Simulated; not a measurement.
# Be3Al3V: a trial structure relaxed, part 3 of 3

Where does this trial cell of Be3Al3V go when cell and atoms are let free?

DFT PBE, scalar-relativistic, plane waves, PAW. Earlier steps stand in the parts before.

### Step 4. Final relaxation

The end of the coarse run is made exact in the group found at a tolerance of 0.06 Å and reduced to its primitive cell. The moments had died out, so spin is switched off.

Input file input.yaml:

```yaml
crystal:
  lattice:
    - [4.8866229923, 0.0, 0.0]
    - [0.0, 4.8866229923, 0.0]
    - [0.0, 0.0, 4.8866229923]
  atoms:
    - { symbol: Be, position: [0.0, 0.5, 0.5] }
    - { symbol: Be, position: [0.5, 0.0, 0.5] }
    - { symbol: Be, position: [0.5, 0.5, 0.0] }
    - { symbol: Al, position: [0.5, 0.0, 0.0] }
    - { symbol: Al, position: [0.0, 0.5, 0.0] }
    - { symbol: Al, position: [0.0, 0.0, 0.5] }
    - { symbol: V, position: [0.0, 0.0, 0.0] }
basis:
  ecutwfc: 420
kpoints:
  mp_grid: { grid: [8, 8, 8] }
hamiltonian:
  xc: pbe
scf:
  occupations: { method: gaussian, width: 0.1 }
output:
  forces: true
  stress: true
  eigenvalues: true
  write_density: true
  write_potential: true
  elf: true
  volumetric_format: npy
relax:
  adjacent_minimum: "off"
  f_tol: 0.01
  max_steps: 80
  cell: { stress_tol: 0.05 }
```

On the command line:

```
$ dft run input.yaml --threads 1 --pin off --max-ram 2048MiB --backend cpu --events-out ev --progress --plain --runs-dir out
```

The program printed:

```text
Warning: RAYON_NUM_THREADS=1 ignored (pool sized by the plan → 1); use --threads N
Engine: dft, aarch64-unknown-linux-gnu
Pseudopotentials: kind: paw
Pseudopotential: Be, paw, valence charge 2, recommended cutoff 420 eV (normal), Be.paw
Pseudopotential: Al, paw, valence charge 3, recommended cutoff 420 eV (normal), Al.paw
Pseudopotential: V, paw, valence charge 13, recommended cutoff 420 eV (normal), V.paw
Functional definition: PBE
  parameter kappa = 0.804
  parameter beta = 0.06672455060314922
  exchange = pbe_x(kappa = kappa, mu = beta*pi^2/3)
  correlation = pbe_c(beta = beta)
Crystal: 7 atoms, lattice volume = 116.688 Å³
Basis set: ecut = 420 eV, 2301 PW (Γ), exchange–correlation on 72×72×72 points (8 copies of the dense FFT grid, shifted against one another)
Bands: 21, of which v1, the nominal top of the filled ones, is band 14 counted from 1 (13 counted from 0)
Symmetry: 48 space group operations
Space group: Pm-3m (ITA 221), of the structure as read, at distance tolerance 4.9e-5 Å
k-points: 35 of 512
Non-local potential: Be, projectors of the file, l = 0: 2, l = 1: 2, l = 2: 1
Non-local potential: Al, projectors of the file, l = 0: 2, l = 1: 2, l = 2: 1
Non-local potential: V, projectors of the file, l = 0: 3, l = 1: 2, l = 2: 3, l = 3: 1
PAW form: soft (Blöchl's): semilocal exchange-correlation on the pseudo side does not see the compensation charge
PAW one-centre angular grid: Be, 110 points (default); XC on 64 Gauss nodes
PAW one-centre angular grid: Al, 110 points (default); XC on 64 Gauss nodes
PAW one-centre angular grid: V, 590 points (default); XC on 64 Gauss nodes
Initial density: superposition of atomic densities (neutral atoms: chi_scale 0, normalization atom), corrected by the library's trained network
Initial wavefunctions: pseudopotential atomic-orbital guess
Functional: x = pbe(κ = 0.804, μ = 0.2195149727645171), c = pbe(β = 0.06672455060314922)
SCF iter   1: F=—  HF=-4796.618880 eV  |F-HF|=—  |Δ(HF+E_count)|=         —  Δρ=5.77e-3  dr2=4.18e-2  ethr=1.77e-3  ⟨swp⟩=6.9  Hψ=4089  notcnv=0
preconditioner: auto → Kerker (q_TF=auto, 2.151 Å⁻¹)  [metal: Δε(μ)=0.003 eV  Ē_g=4.734 eV  σ=0.100 eV  W_gap=0.02  n_scr=18 (ndim 8)  ℏωp=15.4 eV  f_vac=0.000  D(μ)=3.22/eV (n_scr^D=26)]
SCF iter   2: F=—  HF=-4796.617078 eV  |F-HF|=—  |Δ(HF+E_count)|=   1.80e-3  Δρ=2.71e-3  dr2=8.13e-3  ethr=1.49e-4  ⟨swp⟩=1.1  Hψ=1017  notcnv=0  defer=1
SCF iter   3: F=—  HF=-4796.616327 eV  |F-HF|=—  |Δ(HF+E_count)|=   7.51e-4  Δρ=9.25e-4  dr2=2.03e-3  ethr=2.91e-5  ⟨swp⟩=2.8  Hψ=1057  notcnv=0  defer=1
SCF iter   4: F=—  HF=-4796.616244 eV  |F-HF|=—  |Δ(HF+E_count)|=   8.27e-5  Δρ=4.02e-4  dr2=5.02e-4  ethr=7.25e-6  ⟨swp⟩=1.0  Hψ=693  notcnv=0  defer=1
SCF iter   5: F=—  HF=-4796.616231 eV  |F-HF|=—  |Δ(HF+E_count)|=   1.26e-5  Δρ=1.21e-4  dr2=3.05e-5  ethr=1.79e-6  ⟨swp⟩=1.2  Hψ=703  notcnv=0  defer=1
SCF iter   6: F=—  HF=-4796.616169 eV  |F-HF|=—  |Δ(HF+E_count)|=   6.21e-5  Δρ=4.50e-5  dr2=4.90e-6  ethr=1.09e-7  ⟨swp⟩=1.0  Hψ=694  notcnv=0  defer=1
SCF iter   7: F=-4796.616169 eV  HF=-4796.616169 eV  |F-HF|=3.77e-8  |Δ(HF+E_count)|=   3.81e-7  Δρ=4.43e-6  dr2=4.28e-8  ethr=3.57e-10  ⟨swp⟩=10.7  Hψ=4823  notcnv=0
SCF 1 converged in 7 iterations: F = -4796.616169 eV  dr2 = 4.28e-8
relax step   1: F+E_penalty+E_count = -4796.61616893 eV  Δ(F+E_penalty+E_count) = +0.000e0 eV  max|allowed force component| = 1.655e-30 eV/Å  Δτ_max = 0.0000 Å  P = +0.120 GPa  Ω = 116.688 Å³  (7 SCF iters, dr2 threshold 1.00e-7 eV, accepted)
Crystal: 7 atoms, lattice volume = 116.856 Å³
Initial density: handed on by an earlier stage of this run
Initial wavefunctions: those handed on with the density
iter 1 solved again at ethr=4.80e-7 eV; its pass at ethr=3.10e-3 eV (dr2=1.34e-4 eV) is discarded
SCF iter   1: F=—  HF=-4796.616269 eV  |F-HF|=—  |Δ(HF+E_count)|=         —  Δρ=2.13e-4  dr2=1.28e-4  ethr=4.80e-7  ⟨swp⟩=1.0  Hψ=3410  notcnv=0
preconditioner: auto → Kerker (q_TF=auto, 2.150 Å⁻¹)  [metal: Δε(μ)=0.038 eV  Ē_g=4.746 eV  σ=0.100 eV  W_gap=0.21  n_scr=18 (ndim 8)  ℏωp=15.4 eV  f_vac=0.000  D(μ)=3.21/eV (n_scr^D=26)]
SCF iter   2: F=—  HF=-4796.616268 eV  |F-HF|=—  |Δ(HF+E_count)|=   5.23e-7  Δρ=1.05e-4  dr2=3.32e-5  ethr=4.57e-7  ⟨swp⟩=1.0  Hψ=735  notcnv=0
SCF iter   3: F=—  HF=-4796.616199 eV  |F-HF|=—  |Δ(HF+E_count)|=   6.98e-5  Δρ=1.38e-5  dr2=5.60e-7  ethr=1.19e-7  ⟨swp⟩=1.0  Hψ=735  notcnv=0
SCF iter   4: F=—  HF=-4796.616199 eV  |F-HF|=—  |Δ(HF+E_count)|=   5.12e-8  Δρ=6.36e-6  dr2=8.14e-8  ethr=2.00e-9  ⟨swp⟩=2.3  Hψ=1015  notcnv=0
iter 5 did not close the SCF: its close was put off for the readings that it lacked (scf_convergence_deferred on its scf_iter line)
SCF iter   5: F=-4796.616199 eV  HF=-4796.616199 eV  |F-HF|=5.82e-10  |Δ(HF+E_count)|=   1.13e-9  Δρ=1.58e-6  dr2=5.88e-9  ethr=2.91e-10  ⟨swp⟩=2.4  Hψ=998  notcnv=0
SCF iter   6: F=-4796.616199 eV  HF=-4796.616199 eV  |F-HF|=1.63e-10  |Δ(HF+E_count)|=   2.38e-9  Δρ=3.62e-7  dr2=2.17e-10  ethr=2.10e-11  ⟨swp⟩=4.9  Hψ=3548  notcnv=0
SCF 2 converged in 6 iterations: F = -4796.616199 eV  dr2 = 2.17e-10
relax step   2: F+E_penalty+E_count = -4796.61619854 eV  Δ(F+E_penalty+E_count) = -2.960e-5 eV  max|allowed force component| = 8.499e-31 eV/Å  Δτ_max = 0.0000 Å  P = +0.025 GPa  Ω = 116.856 Å³  energy of the carried Pulay correction = -4.608e-5 eV  (6 SCF iters, dr2 threshold 3.58e-8 eV, accepted)
Initial wavefunctions: pseudopotential atomic-orbital guess (no wavefunctions were taken with the density)
iter 1 solved again at ethr=1.06e-5 eV; its pass at ethr=3.10e-3 eV (dr2=2.97e-3 eV) is discarded
SCF iter   1: F=—  HF=-4796.616297 eV  |F-HF|=—  |Δ(HF+E_count)|=         —  Δρ=6.26e-6  dr2=4.64e-8  ethr=1.06e-5  ⟨swp⟩=2.1  Hψ=5390  notcnv=0
eigensolver tolerance schedule: the retry pair's looser diagonalisation over-reported the residual by 63909.16 of it (diagonalisation noise at an unbounded share of the residual, at the tolerance the schedule requests for it); recorded, not acted on — ethr = c·dr2/N_el stays at c = 1.0e-1
preconditioner: auto → Kerker (q_TF=auto, 2.150 Å⁻¹)  [metal: Δε(μ)=0.036 eV  Ē_g=4.746 eV  σ=0.100 eV  W_gap=0.19  n_scr=18 (ndim 8)  ℏωp=15.4 eV  f_vac=0.000  D(μ)=3.21/eV (n_scr^D=26)]
SCF iter   2: F=—  HF=-4796.616237 eV  |F-HF|=—  |Δ(HF+E_count)|=   6.06e-5  Δρ=3.24e-6  dr2=1.08e-8  ethr=1.66e-10  ⟨swp⟩=3.1  Hψ=1674  notcnv=0
SCF iter   3: F=—  HF=-4796.616237 eV  |F-HF|=—  |Δ(HF+E_count)|=   1.06e-9  Δρ=2.03e-6  dr2=4.31e-9  ethr=3.87e-11  ⟨swp⟩=1.0  Hψ=735  notcnv=0
SCF iter   4: F=—  HF=-4796.616237 eV  |F-HF|=—  |Δ(HF+E_count)|=  4.91e-10  Δρ=2.79e-7  dr2=8.64e-11  ethr=1.54e-11  ⟨swp⟩=3.0  Hψ=1267  notcnv=0
iter 5 did not close the SCF: its close was put off for the readings that it lacked (scf_convergence_deferred on its scf_iter line)
SCF iter   5: F=-4796.616237 eV  HF=-4796.616237 eV  |F-HF|=4.55e-12  |Δ(HF+E_count)|=  2.82e-11  Δρ=6.21e-8  dr2=5.81e-12  ethr=1.00e-12  ⟨swp⟩=1.3  Hψ=747  notcnv=0
SCF iter   6: F=-4796.616237 eV  HF=-4796.616237 eV  |F-HF|=9.09e-13  |Δ(HF+E_count)|=  9.09e-13  Δρ=2.15e-8  dr2=7.79e-13  ethr=1.00e-12  ⟨swp⟩=3.7  Hψ=2588  notcnv=0
SCF 3 converged in 6 iterations: F = -4796.616237 eV  dr2 = 7.79e-13
relax step   3: F+E_penalty+E_count = -4796.61623691 eV  Δ(F+E_penalty+E_count) = -3.837e-5 eV  max|allowed force component| = 3.522e-31 eV/Å  Δτ_max = 0.0000 Å  P = +0.026 GPa  Ω = 116.856 Å³  stress off target by 2.56e-2 GPa  SCF on the basis re-selected at this cell (its energy is not comparable with the rows above)  (6 SCF iters)
basis re-selected at this cell: Δ(F+E_penalty+E_count) = -3.837e-5 eV, ΔP = +0.000 GPa vs the last step (what re-selecting the basis moved, of the pressure what is left beyond the Pulay correction that the steps carried, after the strain that the cell walked since its last selection, with what the two solves' SCF thresholds leave and, on support functions, any second-order correction that the steps lacked; it is no measure of the basis error at this ecutwfc). This SCF's stress stands 2.56e-2 GPa from its target on what of the cell is left free (relax.cell.stress_tol is 5.00e-2 GPa) and its largest allowed force component is 3.52e-31 eV/Å (relax.f_tol is 1.00e-2 eV/Å): within both
SCF converged after 6 iterations
Free energy (F): -4796.616237 eV
Harris-Foulkes:  -4796.616237 eV  (|F-HF|=9.09e-13)
Internal energy: -4796.600199 eV  (E = F + TS)
E sigma→0 (E₀):  -4796.608218 eV
Entropy (-TS):   -0.016038 eV (-2.291 meV/atom)
Fermi energy:    6.057296 eV
--- Per-component energies (eV) ---
  E_band       = -250.460204
  E_kinetic    = 452.019871
  E_local      = -2016.300214  (includes V_loc(G=0)·N_el)
  E_nonlocal   = 5.635492
  E_hartree    = 914.454449
  E_xc         = -300.388741
  E_vxc        = -303.312162  (∫ρ·V_xc dr)
  E_paw        = -2696.428367  (= ΣΔE_a)
  E_vpaw       = -217.412398  (= ΣTr[D̂ρ^β])
  E_aug_tail   = 0.000266  (compensation charges beyond the density's cutoff)
  E_ewald      = -1155.592955
  E_smearing   = -0.016038  (= −TS)
  E_closure    = 0.000000  (closes the sum)
  Σ components = -4796.616237   (vs F -4796.616237, Δ=0.00e0)
--- Forces (eV/Å), atoms counted from 1 ---
  atom   1  Be     0.00000000    -0.00000000     0.00000000
  atom   2  Be    -0.00000000    -0.00000000     0.00000000
  atom   3  Be    -0.00000000     0.00000000    -0.00000000
  atom   4  Al     0.00000000    -0.00000000     0.00000000
  atom   5  Al     0.00000000     0.00000000     0.00000000
  atom   6  Al    -0.00000000    -0.00000000     0.00000000
  atom   7  V     -0.00000000     0.00000000    -0.00000000
  max |Σ_I F_I| component: 7.56e-31 eV/Å
--- Stress (GPa, compression-positive) ---
        0.025580      -0.000000      -0.000000
       -0.000000       0.025580       0.000000
       -0.000000       0.000000       0.025580
  P = ⅓ Tr σ = 0.0256 GPa (0.256 kbar)
--- Band table (eV; the first three rows and the last of 35) ---
  k-point 0: bands = ["-57.8095", "-31.7251", "-31.7251", "-31.7251", "-2.8670", "1.6133", "1.6133", "2.7208", "2.7208", "2.7208", "5.7047", "5.7047", "5.7047", "5.9346", "6.0527", "6.0527", "6.0527", "6.4679", "6.4679", "9.0414", "9.0414"]
  k-point 1: bands = ["-57.8095", "-31.7255", "-31.7251", "-31.7251", "-2.7789", "1.0969", "1.6632", "2.7834", "2.7834", "3.0889", "5.2790", "5.2790", "5.5302", "5.7145", "6.1724", "6.4802", "6.4802", "6.6177", "6.8692", "8.4428", "8.8632"]
  k-point 2: bands = ["-57.8095", "-31.7263", "-31.7251", "-31.7251", "-2.5198", "0.2401", "1.7992", "2.9669", "2.9669", "3.6279", "4.7331", "4.7331", "4.8678", "5.7383", "6.3230", "7.0037", "7.0037", "7.2213", "7.4093", "7.5200", "8.5899"]
  k-point 34: bands = ["-57.8092", "-31.7274", "-31.7274", "-31.7274", "0.5382", "0.5382", "0.5382", "1.4687", "1.4687", "1.4687", "2.3488", "4.0206", "5.0931", "5.0931", "7.0601", "7.0601", "7.0601", "9.1243", "9.1243", "9.1243", "11.3075"]
--- Relaxed structure (2 steps of the walk, 2 accepted, 1 SCFs on fresh bases) ---
  F+E_penalty+E_count = -4796.61623691 eV   max|allowed force component| = 3.522e-31 eV/Å   (the final SCF, on the basis selected at the relaxed cell)
  cell:  # Å, volume = 116.8557 Å³
    - [4.888961738538934, -3.785449566322508e-50, 0.0]
    - [-3.785449566322508e-50, 4.888961738538934, 0.0]
    - [-8.024708101613482e-36, 0.0, 4.888961738538934]
  atoms:
    - { symbol: Be, position: [-7.734312879829291e-49, 0.5, 0.5] }
    - { symbol: Be, position: [0.5, 1.1368337237035158e-47, 0.5] }
    - { symbol: Be, position: [0.5, 0.5, 5.600823037600899e-49] }
    - { symbol: Al, position: [0.5, -2.6337203569670896e-48, 0.0] }
    - { symbol: Al, position: [-7.074372908207802e-48, 0.5, -1.8669410125336327e-49] }
    - { symbol: Al, position: [-7.027700709598667e-48, -1.1401675469401835e-48, 0.5] }
    - { symbol: V, position: [-7.734469909067913e-49, -1.560229274760251e-48, 5.600823037600899e-49] }
```

It took 20 s on 1 thread of Arm Neoverse V1, shared host; peak memory 0.41 GiB.

Step by step:

| step | energy from step 1 (eV/cell) | largest force component (eV/Å) | pressure (GPa) | volume (Å³) |
| --- | --- | --- | --- | --- |
| 1 | 0.0000 | 0.0000 | 0.12 | 116.69 |
| 2 | 0.0000 | 0.0000 | 0.03 | 116.86 |
| 3 | -0.0001 | 0.0000 | 0.03 | 116.86 |

Step 1 is the start. Step 3 repeats the geometry before it on a plane-wave basis chosen anew for that cell, so its energy need not be comparable with the rows above.

|  | before | after | change |
| --- | --- | --- | --- |
| a (Å) | 4.887 | 4.889 | 0.0 % |
| b (Å) | 4.887 | 4.889 | 0.0 % |
| c (Å) | 4.887 | 4.889 | 0.0 % |
| volume (Å³/atom) | 16.67 | 16.69 | +0.1 % |
| shortest distance (Å) | 2.443 | 2.444 | 0.0 % |
| space group (0.01 Å) | Pm-3m | Pm-3m | same |

Forces and stress were held to the start's 48 operations: a distortion of lower symmetry was not tested.

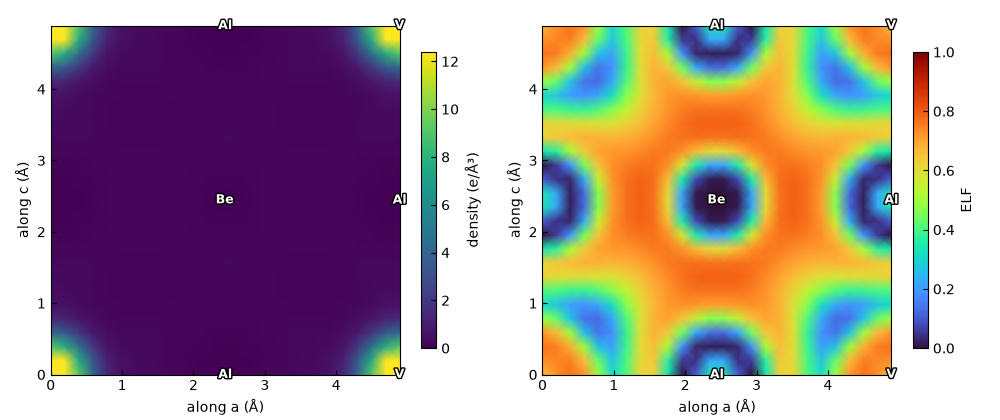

Density (left) and ELF (right) in a lattice plane of the grid's cell (edges 4.89 and 4.89 Å, at 0.000 of the third edge), which holds Be and Al and V. Only atoms in the plane are labelled; the density scale stops at 12.39 e/Å³. Both are smooth fields of the valence electrons: close to the nuclei they are not physical.

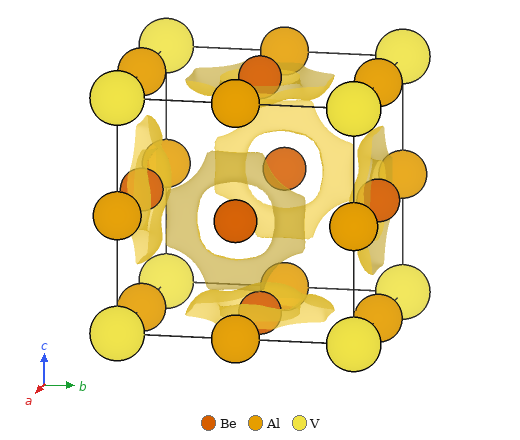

Surface of ELF = 0.73, drawn in one cell.

Outside the cores ELF peaks at 0.79 on the Be–Al line, 1.1 Å from Be.

### Step 5. Variant: chi_scale 0.0

Input file input.yaml:

```yaml
crystal:
  lattice:
    - [4.8889617385, 0.0, 0.0]
    - [0.0, 4.8889617385, 0.0]
    - [0.0, 0.0, 4.8889617385]
  atoms:
    - { symbol: Be, position: [0.0, 0.5, 0.5] }
    - { symbol: Be, position: [0.5, 0.0, 0.5] }
    - { symbol: Be, position: [0.5, 0.5, 0.0] }
    - { symbol: Al, position: [0.5, 0.0, 0.0] }
    - { symbol: Al, position: [0.0, 0.5, 0.0] }
    - { symbol: Al, position: [0.0, 0.0, 0.5] }
    - { symbol: V, position: [0.0, 0.0, 0.0] }
basis:
  ecutwfc: 420
kpoints:
  mp_grid: { grid: [8, 8, 8] }
hamiltonian:
  xc: pbe
scf:
  occupations: { method: gaussian, width: 0.1 }
  initial_density: { chi_scale: 0.0 }
output:
  forces: true
  eigenvalues: true
  stress: true
```

On the command line:

```
$ dft run input.yaml --threads 1 --pin off --max-ram 2048MiB --backend cpu --events-out ev --progress --plain --runs-dir out
```

The program printed, cut to the lines that bear on the results:

```text
Warning: RAYON_NUM_THREADS=1 ignored (pool sized by the plan → 1); use --threads N
[...]
[... 5 set-up lines as earlier in the session ...]
[...]
Crystal: 7 atoms, lattice volume = 116.856 Å³
[...]
--- Stress (GPa, compression-positive) ---
        0.025578      -0.000000       0.000000
        0.000000       0.025578       0.000000
        0.000000       0.000000       0.025578
  P = ⅓ Tr σ = 0.0256 GPa (0.256 kbar)
--- Band table (eV; the first three rows and the last of 35) ---
  k-point 0: bands = ["-57.8095", "-31.7251", "-31.7251", "-31.7251", "-2.8670", "1.6133", "1.6133", "2.7208", "2.7208", "2.7208", "5.7047", "5.7047", "5.7047", "5.9346", "6.0527", "6.0527", "6.0527", "6.4679", "6.4679", "9.0415", "9.0415"]
[...]
```

Run time: 7.2 s. Hardware: 1 thread of Arm Neoverse V1, shared host; peak memory 0.37 GiB.

| run | ending | energy change | pressure (GPa) | gap (eV) | force (eV/Å) | cycles | time |
| --- | --- | --- | --- | --- | --- | --- | --- |
| step 4 | converged | 0 | 0.0 | 0.00 | 0.00 | - | 20 s |
| variant | converged | 0.0 meV/atom | 0.0 | 0.00 | 0.00 | 9 | 7.2 s |

The changed start doesn't alter the result here (within 0.5 meV/atom).

### Step 6. Outcome

What follows sums up all 3 parts. Changes of volume or cell count from the first structure of part 1.

```
                              quantity                                                                      value
symmetry at the end (tolerance 0.05 Å)                                                space group Pm-3m (No. 221)
                     conventional cell  a = 4.889 Å, b = 4.889 Å, c = 4.889 Å, α = 90.00°, β = 90.00°, γ = 90.00°
                                volume                                                              16.69 Å³/atom
              energy over the elements                                                              +0.94 eV/atom
                       gap on the mesh                                                               none (metal)
```

**Reading.** The space group Pm-3m (No. 221) is kept, and the volume per atom grows by 35.1 % from the first guess. With a positive formation energy it can't be a ground state. No finished test with a distortion of lower symmetry is shown, so the end may be a saddle point. Other magnetic orders were not searched.
